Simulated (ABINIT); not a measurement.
# Optical-spectrum calculation of W (part 1 of 2)

The run: optical-spectrum calculation of W (Im-3m, 1 atom in the cell). Method and program: Kohn-Sham DFT of a periodic cell, PBEsol, PseudoDojo NC SR PBEsol v0.4.1 standard, no spin polarisation (ABINIT 10.8.3).

The structure derives from an entry of the Crystallography Open Database.

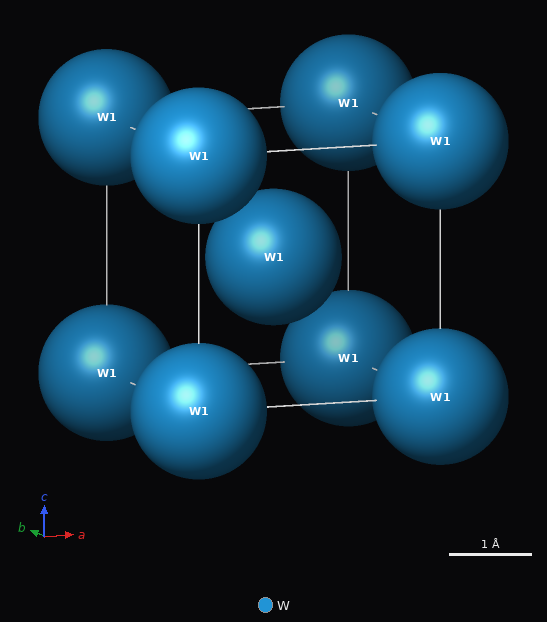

Fig. 1: The input geometry (spheres-only view of the cell 2 times as large as that of the calculation, set on its symmetry axes, seen slightly off an axis; atoms are numbered from 1 in the order of the input). An atom can appear more than once, as a periodic image.

**The input**
```
ndtset 3

pp_dirpath "./"
pseudos "W.upf"

acell 5.1791760466 5.1791760466 5.1791760466
rprim
    -0.5773502692     0.5773502692     0.5773502692
     0.5773502692    -0.5773502692     0.5773502692
     0.5773502692     0.5773502692    -0.5773502692
ntypat 1
znucl 74
natom 1
typat 1
xred
            0.0            0.0            0.0

ecut 843.552974 eV

ngkpt 16 16 16
nshiftk 2
shiftk
     0.2500000000     0.2500000000     0.2500000000
    -0.2500000000    -0.2500000000    -0.2500000000
istwfk *1

ixc -116133

occopt 3
tsmear 0.00367493

nstep 80

iomode 3
prteig 0
prtebands 0

nband1 11
tolvrs1 1.0e-12
prtden1 1
prtwf1 0
kptopt1 1

iscf2 -3
getden2 1
nband2 19
nbdbuf2 4
tolwfr2 1.0e-12
nstep2 120
prtden2 0
kptopt2 1

optdriver3 8
wfk_task3 "wfk_optics_fullbz"
getwfk3 2
nband3 15
kptopt3 1
prtevk3 1
inclvkb3 2
```

**File optic.abi**
```
&FILES
 ddkfile_1 = 'runo_DS3_1_EVK.nc',
 ddkfile_2 = 'runo_DS3_2_EVK.nc',
 ddkfile_3 = 'runo_DS3_3_EVK.nc',
 wfkfile = 'runo_DS3_WFK.nc'
/
&PARAMETERS
 broadening = 0.005512,
 domega = 0.002,
 maxomega = 0.8,
 scissor = 0.000000,
 tolerance = 0.002
/
&COMPUTATIONS
 num_lin_comp = 1,
 lin_comp = 11,
 num_nonlin_comp = 0
/
```

Machine: 1 thread of Intel Xeon (Sapphire Rapids), 176 GiB of memory available, shared host.

Launched with:
```bash
abinit run.abi > log 2>&1
optic optic.abi > optic.log 2>&1
```

**The program's output**
```
.Version 10.8.3 of ABINIT
 DATASET    1 : space group Im -3 m (#229); Bravais cI (body-center cubic)
================================================================================
 Values of the parameters that define the memory need for DATASET  1.
     intxc =       0    ionmov =       0      iscf =       7    lmnmax =       8
     lnmax =       8     mgfft =      27  mpssoang =       4    mqgrid =    3001
     natom =       1  nloc_mem =       1    nspden =       1   nspinor =       1
    nsppol =       1      nsym =      48    n1xccc =    2501    ntypat =       1
    occopt =       3   xclevel =       2
       mpw =         917          nfft =       19683          nkpt =         240
================================================================================
================================================================================

 DATASET    2 : space group Im -3 m (#229); Bravais cI (body-center cubic)
================================================================================
 Values of the parameters that define the memory need for DATASET  2.
     intxc =       0    ionmov =       0      iscf =      -3    lmnmax =       8
     lnmax =       8     mgfft =      27  mpssoang =       4    mqgrid =    3001
     natom =       1  nloc_mem =       1    nspden =       1   nspinor =       1
    nsppol =       1      nsym =      48    n1xccc =    2501    ntypat =       1
    occopt =       3   xclevel =       2
       mpw =         917          nfft =       19683          nkpt =         240
================================================================================
================================================================================

 DATASET    3 : space group Im -3 m (#229); Bravais cI (body-center cubic)
================================================================================
 Values of the parameters that define the memory need for DATASET  3.
     intxc =       0    ionmov =       0      iscf =       7    lmnmax =       8
     lnmax =       8     mgfft =      27  mpssoang =       4    mqgrid =    3001
     natom =       1  nloc_mem =       1    nspden =       1   nspinor =       1
    nsppol =       1      nsym =      48    n1xccc =    2501    ntypat =       1
    occopt =       3   xclevel =       2
       mpw =         917          nfft =       19683          nkpt =         240
================================================================================
================================================================================

--------------------------------------------------------------------------------
------------- Echo of variables that govern the present computation ------------
--------------------------------------------------------------------------------
 -outvars: echo values of preprocessed input variables --------
            acell      5.1791760466E+00  5.1791760466E+00  5.1791760466E+00 Bohr
              amu      1.83850000E+02
             ecut      3.10000000E+01 Hartree
           getden1          0
           getden2          1
           getden3          0
           getwfk1          0
           getwfk2          0
           getwfk3          2
             iscf1          7
             iscf2         -3
             iscf3          7
              ixc     -116133
           jdtset        1    2    3
                       outvar_i_n : Printing only first  50 k-points.
         kptrlatt       16    0   16      0   16   16    -16  -16    0
          kptrlen      9.56863579E+01
            natom           1
            nband1         11
            nband2         19
            nband3         15
           nbdbuf1          0
           nbdbuf2          4
           nbdbuf3          0
           ndtset           3
            ngfft          27      27      27
             nkpt         240
            nstep1         80
            nstep2        120
            nstep3         80
             nsym          48
           ntypat           1
                       prtocc : prtvol=0, do not print more k-points.
                       prtocc : prtvol=0, do not print more k-points.
                       prtocc : prtvol=0, do not print more k-points.
           occopt           3
        optdriver1          0
        optdriver2          0
        optdriver3          8
           prtden1          1
           prtden2          0
           prtden3          1
        prtebands           0
           prteig           0
           prtevk1          0
           prtevk2          0
           prtevk3          1
            prtwf1          0
            prtwf2          1
            prtwf3          1
            rprim     -5.7735026920E-01  5.7735026920E-01  5.7735026920E-01
                       5.7735026920E-01 -5.7735026920E-01  5.7735026920E-01
                       5.7735026920E-01  5.7735026920E-01 -5.7735026920E-01
           shiftk      5.00000000E-01  5.00000000E-01 -5.00000000E-01
          spgroup         229
           tolvrs1     1.00000000E-12
           tolvrs2     0.00000000E+00
           tolvrs3     0.00000000E+00
           tolwfr1     0.00000000E+00
           tolwfr2     1.00000000E-12
           tolwfr3     0.00000000E+00
           tsmear      3.67493000E-03 Hartree
            typat      1
         wfk_task1          0
         wfk_task2          0
         wfk_task3          7
                       outvars : Printing only first  50 k-points.
            znucl       74.00000

================================================================================

 chkinp: Checking input parameters for consistency, jdtset=   1.

 chkinp: Checking input parameters for consistency, jdtset=   2.

 chkinp: Checking input parameters for consistency, jdtset=   3.

================================================================================
== DATASET  1 ==================================================================

--- !DatasetInfo
iteration_state: {dtset: 1, }
dimensions: {natom: 1, nkpt: 240, mband: 11, nsppol: 1, nspinor: 1, nspden: 1, mpw: 917, }
cutoff_energies: {ecut:  31.0, pawecutdg:  -1.0, }
electrons: {nelect:   1.40000000E+01, charge:   0.00000000E+00, occopt:   3.00000000E+00, tsmear:   3.67493000E-03, }
meta: {optdriver: 0, ionmov: 0, optcell: 0, iscf: 7, paral_kgb: 0, }
...

 Real(R)+Recip(G) space primitive vectors, cartesian coordinates (Bohr,Bohr^-1):
 R(1)= -2.9901987  2.9901987  2.9901987  G(1)=  0.0000000  0.1672130  0.1672130
 R(2)=  2.9901987 -2.9901987  2.9901987  G(2)=  0.1672130  0.0000000  0.1672130
 R(3)=  2.9901987  2.9901987 -2.9901987  G(3)=  0.1672130  0.1672130  0.0000000
 Unit cell volume ucvol=  1.0694491E+02 bohr^3
 Angles (23,13,12)=  1.09471221E+02  1.09471221E+02  1.09471221E+02 degrees

 getcut: wavevector=  0.0000  0.0000  0.0000  ngfft=  27  27  27
         ecut(hartree)=     31.000   => boxcut(ratio)=   2.00590

--- Pseudopotential description ------------------------------------------------
- pspini: atom type   1  psp file is ./W.upf
  74.00000  14.00000  180301                  znucl, zion, pspdat
12 -116133 3 -1 1396                          pspcod,pspxc,lmax,lloc,mmax
     nproj     2     2     2     2

   1.61191382E+02                                ecore*ucvol(ha*bohr**3)
--------------------------------------------------------------------------------

================================================================================

--- !BeginCycle
iteration_state: {dtset: 1, }
solver: {iscf: 7, nstep: 80, nline: 4, wfoptalg: 0, }
tolerances: {tolvrs: 1.00E-12, }
...

     iter   Etot(hartree)      deltaE(h)  residm     vres2
 ETOT  1  -75.807085627111    -7.581E+01 3.054E-01 2.300E+01
 ETOT  2  -75.830934606489    -2.385E-02 2.971E-02 2.458E+00
 ETOT  3  -75.831584404905    -6.498E-04 3.577E-03 1.132E-03
 ETOT  4  -75.831584921071    -5.162E-07 2.630E-03 4.612E-06
 ETOT  5  -75.831584922320    -1.249E-09 1.768E-03 6.864E-09
 ETOT  6  -75.831584922322    -2.572E-12 9.569E-04 1.625E-10
 ETOT  7  -75.831584922322     1.279E-13 6.445E-04 7.140E-14

 At SCF step    7       vres2   =  7.14E-14 < tolvrs=  1.00E-12 =>converged.

 Cartesian components of stress tensor (hartree/bohr^3)
  sigma(1 1)=  1.05532184E-04  sigma(3 2)=  0.00000000E+00
  sigma(2 2)=  1.05532184E-04  sigma(3 1)=  0.00000000E+00
  sigma(3 3)=  1.05532184E-04  sigma(2 1)=  0.00000000E+00
```
